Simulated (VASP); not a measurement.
# Neighbours in MgO, shell by shell

MgO in the cubic space group Fm3̄m; a = 4.171 Å. The picture shows the structure after relaxing cell and atoms with PBEsol with D3(BJ) dispersion in VASP.

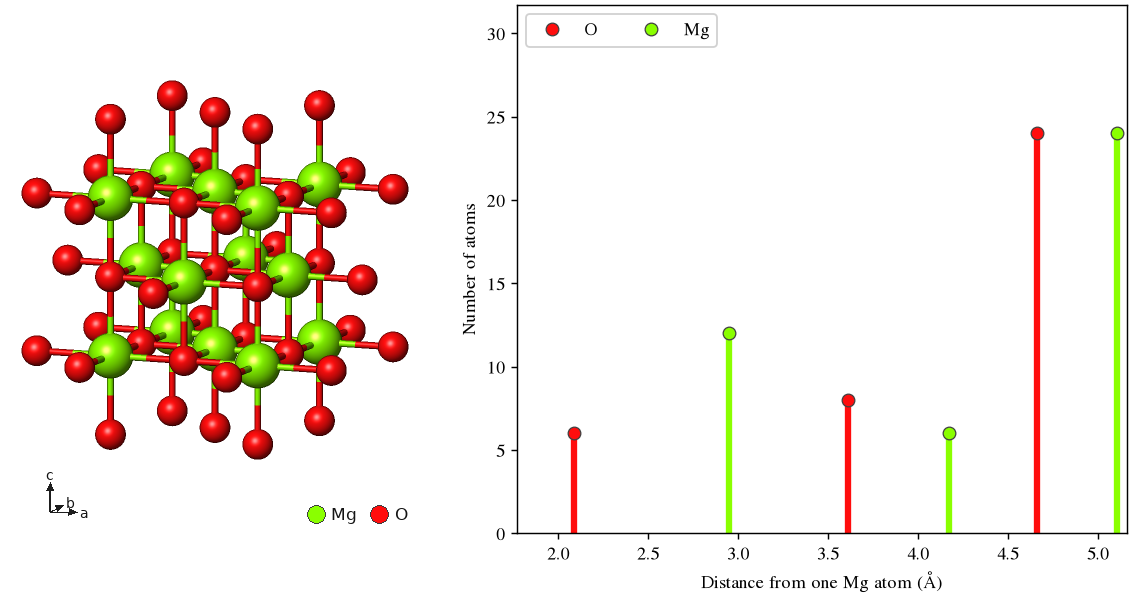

Counting outward from one Mg, the atoms come in shells: 6 O at 2.09 Å, 12 Mg at 2.95 Å, 8 O at 3.61 Å and 6 Mg at 4.17 Å. A pair distribution function has its peaks at these distances, each broadened by the atoms' motion. The nearest other Mg atoms lie 2.95 Å away, 1.41 times as far as the first shell.

| distance (Å) | element | atoms |
| --- | --- | --- |
| 2.086 | O | 6 |
| 2.950 | Mg | 12 |
| 3.613 | O | 8 |
| 4.171 | Mg | 6 |
| 4.664 | O | 24 |
| 5.109 | Mg | 24 |

Measured cost: 3.2 s on 4 MPI ranks of Intel Xeon 6975P-C (Granite Rapids), shared host (VASP, cell relaxation, PBEsol+D3(BJ), MgO, 2 atoms, k-mesh 8×8×8, cutoff 520 eV).
